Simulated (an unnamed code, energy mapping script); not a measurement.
# MnSe: energy mapping under PBE+25 % on-site EXX

Aim: the exchange couplings of MnSe from the energies of a few collinear orders, and the ordering temperature that they give.

Calculated with the unnamed code; PBE with 25 % exact exchange on Mn d, ortho-atomic projectors; plane waves, collinear spin, no spin–orbit coupling.

The database entry behind the starting cell is an old determination (1938), so it need not match the best structure at ambient conditions.

### Step 1. The structure

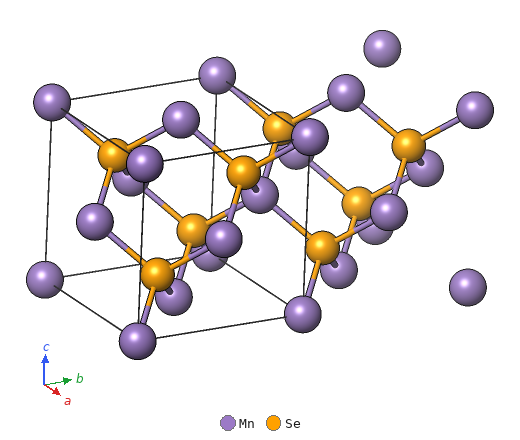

Start, viewed slightly off an axis; manganese light purple, selenium orange. 1×2×1 cells are drawn. This picture shows the conventional cell, with its axes. Bonds to atoms that aren't drawn are left out. Some periodic images of atoms are drawn too.

Coordinates:

```cif
data_structure
_symmetry_space_group_name_H-M 'P 1'
_symmetry_Int_Tables_number 1
_cell_length_a 4.1154
_cell_length_b 4.1154
_cell_length_c 4.1154
_cell_angle_alpha 60.000
_cell_angle_beta 60.000
_cell_angle_gamma 60.000
_cell_volume 49.28
loop_
_atom_site_label
_atom_site_type_symbol
_atom_site_fract_x
_atom_site_fract_y
_atom_site_fract_z
_atom_site_occupancy
Mn1 Mn 0.00000 0.00000 0.00000 1
Se2 Se 0.25000 0.25000 0.25000 1
```

Exact exchange inside the open shell alone is meant to stand in for a hybrid functional at about the cost of a +U run; the other states stay uncorrected.

### Step 2. Order 1: parallel, cell A of 4 atoms

The parallel order is the zero of energy for this cell and mesh.

input.yaml

```yaml
crystal:
  lattice:
    - [0.0, -2.91, -2.91]
    - [-2.91, 0.0, -2.91]
    - [2.91, 2.91, -5.82]
  atoms:
    - { symbol: Mn, position: [0.5, 0.5, 0.5], spin: 4.5 }
    - { symbol: Mn, position: [0.0, 0.0, 0.0], spin: 4.5 }
    - { symbol: Se, position: [0.125, 0.125, 0.625] }
    - { symbol: Se, position: [0.625, 0.625, 0.125] }
magnetization:
  spin_polarized: true
kpoints:
  mp_grid: { grid: [6, 6, 6] }
hamiltonian:
  xc: pbe
  hubbard:
    sites: [{ species: Mn, l: d, exx: { coeff: 0.25 } }]
    projectors: ortho-atomic
scf:
  occupations: { method: fermi_dirac, width: 0.05 }
output:
  eigenvalues: true
```

Run with:

```
> dft run input.yaml --threads 4 --pin off --max-ram 8192MiB --backend cpu --events-out ev --progress --plain --runs-dir out
```

Numbers of over 12 decimals in the logs are rounded to 6 here.

Log:

```text
Engine: dft, aarch64-unknown-linux-gnu
Pseudopotentials: kind: paw
Pseudopotential: Mn, paw, valence charge 15, recommended cutoff 420 eV (normal), Mn.paw
Pseudopotential: Se, paw, valence charge 16, recommended cutoff 420 eV (normal), Se.paw
Functional definition: PBE
  parameter kappa = 0.804
  parameter beta = 0.066725
  exchange = pbe_x(kappa = kappa, mu = beta*pi^2/3)
  correlation = pbe_c(beta = beta)
Crystal: 4 atoms, lattice volume = 98.569 Å³
Basis set: ecut = 420 eV, 1901 PW (Γ)
Bands: 43, of which v1, the nominal top of the filled ones, is band 31 counted from 1 (30 counted from 0)
Symmetry: 12 space group operations
Space group: F-43m (ITA 216), of the structure as read, at distance tolerance 4.6e-5 Å
Magnetic group: BNS 216.74 (UNI 1576), of the structure as read, at distance tolerance 4.6e-5 Å
k-points: 32 of 216 (time reversal used)
Non-local potential: Mn, projectors of the file, l = 0: 3, l = 1: 2, l = 2: 3, l = 3: 1
Non-local potential: Se, projectors of the file, l = 0: 2, l = 1: 2, l = 2: 3, l = 3: 1
PAW form: soft (Blöchl's): semilocal exchange-correlation on the pseudo side does not see the compensation charge
PAW one-centre angular grid: Mn, 590 points (default); XC on 64 Gauss nodes
PAW one-centre angular grid: Se, 590 points (default); XC on 64 Gauss nodes
Initial density: superposition of atomic densities (chi_scale 0.1, normalization cell, long waves kept (reshape's long-wave potential 0.00 eV rms))
Starting moments: Σ|m| = 9 μB on 2 of 4 sites
Initial wavefunctions: pseudopotential atomic-orbital guess
Functional: x = pbe(κ = 0.804, μ = 0.219515), c = pbe(β = 0.066725)
SCF iter   1: F=—  HF=-18729.066903 eV  |F-HF|=—  |Δ(HF+E_count)|=         —  Δρ=7.18e-2 (↑6.88e-2 ↓7.18e-2)  dr2=2.00e1  dr2_m=8.42e-2  M=9.244 μB ∫|m|=9.256 μB  β_m=1.00  ethr=3.10e-3  ⟨swp⟩=6.5  Hψ=9940  notcnv=0  defer=3
preconditioner: auto → Kerker (q_TF=auto, 2.525 Å⁻¹)  [metal: Δε(μ)=0.009 eV  Ē_g=9.426 eV  σ=0.050 eV  W_gap=0.05  n_scr=28 (ndim 8)  ℏωp=19.1 eV  f_vac=0.037  D(μ)=6.70/eV (n_scr^D=60)]
spin=Collinear: Kerker preconditioning applied to the charge; magnetization (m = ρ↑ − ρ↓) channel mixes plain (no charge-response kernel on spin).
SCF iter   2: F=—  HF=-18726.717839 eV  |F-HF|=—  |Δ(HF+E_count)|=    2.35e0  Δρ=4.37e-2 (↑4.37e-2 ↓2.15e-2)  dr2=1.62e0  dr2_m=7.66e-1  M=10.000 μB ∫|m|=10.007 μB  β_m=1.00  ethr=3.10e-3  ⟨swp⟩=3.0  Hψ=6151  notcnv=0  defer=188
preconditioner: auto → Resta (q_TF=auto, 2.525 Å⁻¹)  ε∞=5.0  [insulator: Δε(μ)=0.698 eV  Ē_g=9.558 eV  σ=0.050 eV  W_gap=1.00  n_scr=28 (ndim 8)  ℏωp=19.1 eV  f_vac=0.033  D(μ)=0.00/eV (n_scr^D=0)  ε∞_Penn≈5.0]
spin=Collinear: Resta preconditioning applied to the charge; magnetization (m = ρ↑ − ρ↓) channel mixes plain (no charge-response kernel on spin).
SCF iter   3: F=—  HF=-18726.239505 eV  |F-HF|=—  |Δ(HF+E_count)|=   4.78e-1  Δρ=1.28e-2 (↑1.28e-2 ↓9.55e-3)  dr2=4.94e-1  dr2_m=1.27e-2  M=10.000 μB ∫|m|=10.002 μB  β_m=1.00  ethr=2.61e-3  ⟨swp⟩=2.2  Hψ=3602  notcnv=0  defer=188
SCF iter   4: F=—  HF=-18726.277926 eV  |F-HF|=—  |Δ(HF+E_count)|=   3.84e-2  Δρ=7.88e-3 (↑7.88e-3 ↓5.30e-3)  dr2=1.27e-1  dr2_m=5.74e-3  M=10.000 μB ∫|m|=10.000 μB  β_m=0.30  ethr=7.97e-4  ⟨swp⟩=3.0  Hψ=5144  notcnv=0  defer=188
Mixer restart at iter 4: flushing history
spin-set hold released at iteration 4 (site moments contracting): the magnetisation degrees of freedom join the quasi-Newton model from the next iteration; the mixer history was flushed
SCF iter   5: F=—  HF=-18726.328503 eV  |F-HF|=—  |Δ(HF+E_count)|=   5.06e-2  Δρ=3.92e-3 (↑3.92e-3 ↓3.31e-3)  dr2=4.02e-2  dr2_m=1.72e-3  M=10.000 μB ∫|m|=10.000 μB  β_m=0.58  ethr=2.04e-4  ⟨swp⟩=2.2  Hψ=3510  notcnv=0  defer=185
SCF iter   6: F=—  HF=-18726.387348 eV  |F-HF|=—  |Δ(HF+E_count)|=   5.88e-2  Δρ=1.40e-3 (↑1.40e-3 ↓7.39e-4)  dr2=3.12e-3  dr2_m=2.06e-4  M=10.000 μB ∫|m|=10.000 μB  β_m=0.57  ethr=6.49e-5  ⟨swp⟩=2.1  Hψ=3825  notcnv=0  defer=185
SCF iter   7: F=—  HF=-18726.389117 eV  |F-HF|=—  |Δ(HF+E_count)|=   1.77e-3  Δρ=3.53e-4 (↑3.53e-4 ↓3.50e-4)  dr2=6.68e-4  dr2_m=4.75e-6  M=10.000 μB ∫|m|=10.000 μB  β_m=0.79  ethr=5.03e-6  ⟨swp⟩=2.0  Hψ=4398  notcnv=0  defer=185
SCF iter   8: F=—  HF=-18726.390024 eV  |F-HF|=—  |Δ(HF+E_count)|=   9.08e-4  Δρ=1.29e-4 (↑1.29e-4 ↓1.29e-4)  dr2=9.94e-5  dr2_m=4.68e-7  M=10.000 μB ∫|m|=10.000 μB  β_m=0.73  ethr=1.08e-6  ⟨swp⟩=2.5  Hψ=4182  notcnv=0  defer=185
SCF iter   9: F=—  HF=-18726.390089 eV  |F-HF|=—  |Δ(HF+E_count)|=   6.44e-5  Δρ=7.09e-5 (↑7.09e-5 ↓6.26e-5)  dr2=1.51e-5  dr2_m=2.52e-7  M=10.000 μB ∫|m|=10.000 μB  β_m=0.87  ethr=1.60e-7  ⟨swp⟩=2.0  Hψ=4350  notcnv=0  defer=185
SCF iter  10: F=—  HF=-18726.390108 eV  |F-HF|=—  |Δ(HF+E_count)|=   1.94e-5  Δρ=1.45e-5 (↑1.45e-5 ↓1.28e-5)  dr2=8.38e-7  dr2_m=1.89e-8  M=10.000 μB ∫|m|=10.000 μB  β_m=0.90  ethr=2.43e-8  ⟨swp⟩=2.3  Hψ=3764  notcnv=0  defer=185
SCF iter  11: F=-18726.390109 eV  HF=-18726.390109 eV  |F-HF|=3.97e-8  |Δ(HF+E_count)|=   1.37e-6  Δρ=2.31e-6 (↑2.31e-6 ↓2.09e-6)  dr2=2.09e-8  dr2_m=5.75e-10  M=10.000 μB ∫|m|=10.000 μB  ethr=1.61e-10  ⟨swp⟩=7.3  Hψ=10878  notcnv=0
SCF 1 converged in 11 iterations: F = -18726.390109 eV  dr2 = 2.09e-8
  greatest PAW one-centre occupation: 1.003 electrons in one spin orbital (limit 2), on the Mn atom at site 1 (counted from 0), in its partial waves of l = 1
SCF converged after 11 iterations
Magnetization: 10.0000 μB (36.0000 up, 26.0000 down)
Absolute magnetization: 10.0000 μB (∫|ρ↑−ρ↓|, with the PAW one-centre terms)
Spin contamination: 0.0325 ħ² per cell (⟨S²⟩ above its minimum at these occupations)
Per-site moments (μB) at R_I (Å): [(4.429148, 1.039555), (4.429148, 1.039555), (0.019924, 1.039555), (0.019924, 1.039555)]
Free energy (F): -18726.390109 eV
Harris-Foulkes:  -18726.390109 eV  (|F-HF|=3.97e-8)
Internal energy: -18726.390100 eV  (E = F + TS)
E sigma→0 (E₀):  -18726.390105 eV
Entropy (-TS):   -0.000009 eV (-0.002 meV/atom)
Fermi energy:    8.671623 eV
--- Per-component energies (eV) ---
  E_band       = -1481.357576
  E_kinetic    = 833.041535
  E_local      = -10252.961143  (includes V_loc(G=0)·N_el)
  E_nonlocal   = -689.319813
  E_hartree    = 4644.712002
  E_xc         = -431.042089
  E_vxc        = -480.877446  (∫ρ·V_xc dr)
  E_hubbard    = 10.383655  (on-site DFT+U / exact-exchange correction)
  E_vhub       = -8.613817  (the Hubbard potential's part of the band-sum identity)
  E_paw        = -6432.499912  (= ΣΔE_a)
  E_vpaw       = -172.057274  (= ΣTr[D̂ρ^β])
  E_aug_tail   = -0.001277  (compensation charges beyond the density's cutoff)
  E_ewald      = -6408.703058
  E_smearing   = -0.000009  (= −TS)
  E_closure    = -0.000000  (closes the sum)
  Σ components = -18726.390109   (vs F -18726.390109, Δ=0.00e0)
--- On-site exact exchange (per corrected site; eV) ---
  site 0 (l=d): alpha=0.2500 dc=exchange radial=all-electron (raw norm 1.0000)  F^k = [21.0300, 9.4328, 5.8157, 0.0000]  J_bar=1.0892  alpha(F0-J_bar)=4.9852
           E_x^HF=-63.023767  E_dc=-83.791076  alpha(E_x^HF-E_dc)=5.191827
  site 1 (l=d): alpha=0.2500 dc=exchange radial=all-electron (raw norm 1.0000)  F^k = [21.0300, 9.4328, 5.8157, 0.0000]  J_bar=1.0892  alpha(F0-J_bar)=4.9852
           E_x^HF=-63.023767  E_dc=-83.791076  alpha(E_x^HF-E_dc)=5.191827
--- Band table (eV; the first three rows and the last of 64) ---
  k-point 0 ↑: bands = [... 27 lower, 3.5316, 3.6036, 3.6036, 3.8555, 7.2598, 7.2598, 8.3037, 8.3037, ... 8 higher]
  k-point 1 ↑: bands = [... 27 lower, 3.5288, 3.5887, 3.5887, 4.1516, 7.3253, 7.3253, 7.6287, 8.2244, ... 8 higher]
  k-point 2 ↑: bands = [... 27 lower, 3.5252, 3.5569, 3.5569, 4.8320, 6.6664, 7.5048, 7.5048, 8.0185, ... 8 higher]
  k-point 31 ↓: bands = [... 27 lower, 10.0696, 10.3682, 10.3682, 10.4987, 10.4987, 11.2984, 11.2984, 11.4408, ... 8 higher]
Occupation matrices written to <dir>
```

It took 8.2 s on 4 threads of Arm Neoverse V1, shared host; peak memory 0.53 GiB.

Spin moment in the sphere by atom:

```tsv
atom	spin moment in the sphere (μB)
Mn1	4.43
Mn2	4.43
Se3	0.02
Se4	0.02
```

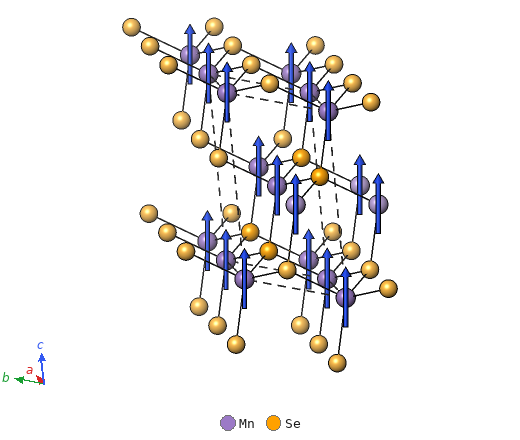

Spin moment in the sphere as arrows, the longest 4.43 μB. Up and down stand for the sign. Arrows give size and sign along the axis of quantisation, drawn up and down the page. 2×1×1 cells are drawn. Some periodic images of atoms are drawn too.

The run ends ferromagnetic.

### Step 3. Order 2: compensated +−, cell A of 4 atoms

This order reverses 6 of the 12 neighbours at 4.12 Å and 6 of the 6 neighbours at 5.82 Å, counted for an average magnetic atom.

input.yaml, as its differences from that of step 2:

```diff
@@ -7,3 +7,3 @@
     - { symbol: Mn, position: [0.5, 0.5, 0.5], spin: 4.5 }
-    - { symbol: Mn, position: [0.0, 0.0, 0.0], spin: 4.5 }
+    - { symbol: Mn, position: [0.0, 0.0, 0.0], spin: -4.5 }
     - { symbol: Se, position: [0.125, 0.125, 0.625] }
```

Log:

```text
[...]
Crystal: 4 atoms, lattice volume = 98.569 Å³
Basis set: ecut = 420 eV, 1901 PW (Γ)
Bands: 43, of which v1, the nominal top of the filled ones, is band 31 counted from 1 (30 counted from 0)
Symmetry: 6 space group operations
[...]
k-points: 32 of 216 (time reversal used)
[...]
Starting moments: Σ|m| = 9 μB on 2 of 4 sites
Starting magnetic order: antiferromagnet; a translation exchanges its spin sublattices: spin-degenerate at every k-point
[...]
SCF iter   1: F=—  HF=-18729.527402 eV  |F-HF|=—  |Δ(HF+E_count)|=         —  Δρ=7.39e-2 (↑7.39e-2 ↓7.39e-2)  dr2=2.23e1  dr2_m=1.09e-1  M=0.000 μB ∫|m|=8.581 μB  β_m=1.00  ethr=3.10e-3  ⟨swp⟩=5.7  Hψ=10016  notcnv=0  defer=13
[...]
SCF iter  11: F=-18726.507943 eV  HF=-18726.507943 eV  |F-HF|=8.76e-8  |Δ(HF+E_count)|=   1.70e-6  Δρ=2.65e-6 (↑2.54e-6 ↓2.65e-6)  dr2=2.88e-8  dr2_m=1.44e-9  M=-0.000 μB ∫|m|=9.763 μB  ethr=1.61e-10  ⟨swp⟩=8.2  Hψ=12073  notcnv=0
SCF 1 converged in 11 iterations: F = -18726.507943 eV  dr2 = 2.88e-8
[...]
SCF converged after 11 iterations
Magnetization: -0.0000 μB (31.0000 up, 31.0000 down)
Absolute magnetization: 9.7650 μB (∫|ρ↑−ρ↓|, with the PAW one-centre terms)
[...]
Per-site moments (μB) at R_I (Å): [(4.375234, 1.039555), (-4.375235, 1.039555), (0.00613916, 1.039555), (-0.00613945, 1.039555)]
Free energy (F): -18726.507943 eV
[...]
Internal energy: -18726.507943 eV  (E = F + TS)
E sigma→0 (E₀):  -18726.507943 eV
Fermi energy:    8.583150 eV
[...]
--- On-site exact exchange (per corrected site; eV) ---
[...]
E_x^HF=-62.939230  E_dc=-83.990063  alpha(E_x^HF-E_dc)=5.262708
[...]
E_x^HF=-62.939237  E_dc=-83.990076  alpha(E_x^HF-E_dc)=5.262710
--- Band table (eV; the first three rows and the last of 64) ---
  k-point 0 ↑: bands = [... 27 lower, 5.8940, 7.0690, 7.6936, 7.6936, 9.3602, 10.4431, 10.4431, 11.1208, ... 8 higher]
  k-point 1 ↑: bands = [... 27 lower, 5.8909, 6.7859, 7.6872, 7.6872, 9.6715, 10.4532, 10.4532, 11.1515, ... 8 higher]
  k-point 2 ↑: bands = [... 27 lower, 5.8846, 6.2709, 7.6746, 7.6746, 10.2615, 10.4729, 10.4729, 11.2109, ... 8 higher]
  k-point 31 ↓: bands = [... 27 lower, 4.7967, 5.2738, 5.9371, 6.0449, 10.1864, 10.3599, 10.6901, 10.9277, ... 8 higher]
Occupation matrices written to <dir>
```

Run time: 9.1 s. Hardware: 4 threads; peak memory 0.55 GiB.

Spin moment in the sphere by atom:

```tsv
atom	spin moment in the sphere (μB)
Mn1	4.38
Mn2	-4.38
Se3	0.01
Se4	-0.01
```

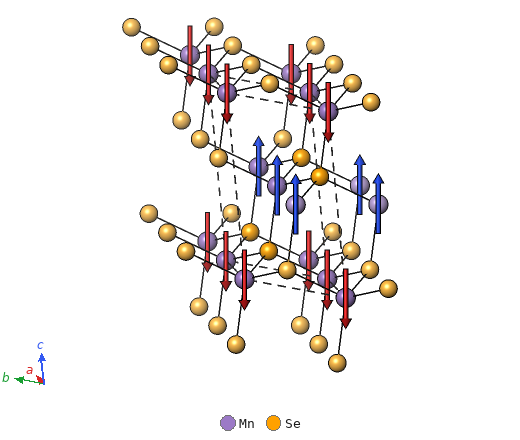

Spin moment in the sphere as arrows, the longest 4.38 μB. Up and down stand for the sign. Arrows give size and sign along the axis of quantisation, drawn up and down the page. The two directions have two colours. 2×1×1 cells are drawn. Some periodic images of atoms are drawn too.

The run ends antiferromagnetic, 58.92 meV a magnetic atom below the parallel order of its cell.

### Step 4. Order 3: parallel, cell B of 4 atoms

The parallel order again, as the reference for this cell.

This run holds the same structure in another cell (c 7.128 → 5.820 Å, α 73.2 → 90.0°, β 73.2 → 90.0°, γ 60.0 → 90.0°).

input.yaml, the sections that differ from step 3:

```yaml
crystal:
  lattice:
    - [0.0, -2.91, -2.91]
    - [0.0, 2.91, -2.91]
    - [5.82, 0.0, 0.0]
  atoms:
    - { symbol: Mn, position: [0.5, 0.5, 0.5], spin: 4.5 }
    - { symbol: Mn, position: [0.0, 0.0, 0.0], spin: 4.5 }
    - { symbol: Se, position: [0.0, 0.5, 0.75] }
    - { symbol: Se, position: [0.5, 0.0, 0.25] }
kpoints:
  mp_grid: { grid: [6, 6, 4] }
# magnetization, hamiltonian, scf, output: as in step 3
```

Log:

```text
[...]
Crystal: 4 atoms, lattice volume = 98.569 Å³
Basis set: ecut = 420 eV, 1923 PW (Γ)
Bands: 43, of which v1, the nominal top of the filled ones, is band 31 counted from 1 (30 counted from 0)
Symmetry: 16 space group operations
[...]
k-points: 30 of 144 (time reversal used)
[...]
Starting moments: Σ|m| = 9 μB on 2 of 4 sites
[...]
k-point 0 ↑: bands = [... 27 lower, 3.5316, 3.6722, 3.6750, 4.4348, 5.7221, 5.7221, 8.3036, 8.3036, ... 8 higher]
  k-point 1 ↑: bands = [... 27 lower, 3.4943, 3.5519, 3.6514, 5.0353, 6.0814, 6.0814, 7.2199, 7.8496, ... 8 higher]
  k-point 2 ↑: bands = [... 27 lower, 3.4305, 3.6014, 3.6014, 6.0752, 6.0752, 6.9233, 6.9233, 6.9233, ... 8 higher]
  k-point 29 ↓: bands = [... 27 lower, 9.8811, 10.3542, 10.3542, 10.5626, 10.5626, 11.2260, 11.2260, 11.3805, ... 8 higher]
Occupation matrices written to <dir>
[key lines of the parts left out:]
SCF converged after 11 iterations
Magnetization: 10.0000 μB (36.0000 up, 26.0000 down)
Free energy (F): -18726.390604 eV
Fermi energy:    8.668848 eV
```

Elapsed: 8.3 s, on 4 threads; peak memory 0.51 GiB; 31 s of CPU time.

The run ends ferromagnetic. For each magnetic atom its energy differs from the parallel run of the first cell by -0.25 meV, an error that one common reference would have brought in.

### Step 5. Run 4 (compensated +−; cell B, 4 atoms)

This order reverses 8 of the 12 neighbours at 4.12 Å and 0 of the 6 neighbours at 5.82 Å, counted for an average magnetic atom.

input.yaml, as its differences from that of step 4:

```diff
@@ -7,3 +7,3 @@
     - { symbol: Mn, position: [0.5, 0.5, 0.5], spin: 4.5 }
-    - { symbol: Mn, position: [0.0, 0.0, 0.0], spin: 4.5 }
+    - { symbol: Mn, position: [0.0, 0.0, 0.0], spin: -4.5 }
     - { symbol: Se, position: [0.0, 0.5, 0.75] }
```

Log:

```text
[...]
Crystal: 4 atoms, lattice volume = 98.569 Å³
Basis set: ecut = 420 eV, 1923 PW (Γ)
Bands: 43, of which v1, the nominal top of the filled ones, is band 31 counted from 1 (30 counted from 0)
Symmetry: 8 space group operations
[...]
k-points: 30 of 144 (time reversal used)
[...]
Starting moments: Σ|m| = 9 μB on 2 of 4 sites
[...]
k-point 0 ↑: bands = [... 27 lower, 5.3194, 6.9320, 7.2196, 7.2196, 9.3672, 10.1841, 10.4053, 10.5489, ... 8 higher]
  k-point 1 ↑: bands = [... 27 lower, 5.4061, 6.4370, 7.1405, 7.1405, 10.0639, 10.2287, 10.5476, 10.9370, ... 8 higher]
  k-point 2 ↑: bands = [... 27 lower, 5.5004, 6.0250, 7.0526, 7.0526, 10.2319, 10.5463, 11.1932, 11.4635, ... 8 higher]
  k-point 29 ↓: bands = [... 27 lower, 4.8834, 5.1145, 5.1145, 5.4905, 10.4716, 10.4716, 10.6071, 10.8086, ... 8 higher]
Occupation matrices written to <dir>
[key lines of the parts left out:]
SCF converged after 11 iterations
Magnetization: 0.0000 μB (31.0000 up, 31.0000 down)
Free energy (F): -18726.543356 eV
Fermi energy:    8.337533 eV
```

Elapsed: 8.6 s, on 4 threads; peak memory 0.53 GiB.

The run ends antiferromagnetic, 76.38 meV a magnetic atom below the parallel order of its cell.

### Step 6. Mapping onto a Heisenberg model

Each energy difference is a sum of couplings weighted by the pairs that the order reverses. A few near shells are fitted to the differences by least squares. Energies are those extrapolated to zero occupation width, not the free energies F.

Energies from the parallel order of the same cell:

```tsv
order	atoms	energy (meV a magnetic atom)	moments (μB)	moments kept as typed	opposed neighbours at 4.12, 5.82 Å
parallel in cell A	4	0.00	4.43	yes	0, 0
compensated +− in cell A	4	-58.92	4.38	yes	6, 6
parallel in cell B	4	0.00	4.43	yes	0, 0
compensated +− in cell B	4	-76.38	4.36	yes	8, 0
```

Couplings from the energies, with E = −Σ J e·e over ordered pairs:

```tsv
pair	distance (Å)	neighbours	J (meV)
Mn–Mn	4.12	12	-4.77
Mn–Mn	5.82	6	-0.136
```

These orders cannot tell some unfitted shells from fitted ones: the value at 4.12 Å holds J(4.12) + 2 J(7.13); other unfitted shells add to the values wholly or in part. No temperature is drawn.

### Step 7. Comparison

The first set of orders, under PBE+U (4 eV), took 1.9 min of CPU time summed over its finished orders (seed run apart), these 2.2 min.

```tsv
quantity	this set	first set
J at 4.12 Å, meV	-4.77	-5.09
J at 5.82 Å, meV	-0.136	-0.131
```

The coupling that led in the first set goes from -5.09 to -4.77 meV.

### Step 8. Outcome

- lowest order tried: compensated +− in cell B
- largest fitted value (a combination of shells), Mn–Mn at 4.12 Å: -4.77 meV

What this shows: Of the orders tried, MnSe prefers the order “compensated +− in cell B” under PBE+25 % on-site EXX, with 8 of 12 neighbours at 4.12 Å and 0 of 6 neighbours at 5.82 Å opposed. Orders that were not tried, spirals among them, may lie lower. The coupling at 4.12 Å is 0.94 times that of the first set, at 1.2 times the CPU time. The largest fitted value is -4.8 meV, at 4.12 Å. It is a combination of shells that these orders cannot split, so neither its size nor its sign can be laid on that pair alone. The orders also reverse pairs at 7.13 Å, which are not fitted, so the fitted values hold their part too. No fitted order reverses the pairs at 8.23 Å, so their coupling is unknown and is set to zero in the model. 2 energy differences fix 2 couplings with none to spare, so the fit tests nothing. In the fitted orders moments change by up to 1.6 % against the parallel run of the same cell, so their size stays put. With a near shell that the orders cannot separate, no temperature is given.

[Logs and program files are shortened in this print: banners, set-up blocks, solver, clock and traceback lines can be left out without a mark of their own.]

[Logs are printed without paths, hosts, clocks, repeated set-up lines and the standing remarks that a program may print on its own settings, such as how far it seeks lower states.]

[Hosts, paths, dates, database ids (printed as entryN), source tags and the programs' standing remarks are cut or masked in the printed files.]

[Where a cell is said to come from a database of computed structures, the database is the Materials Project.]
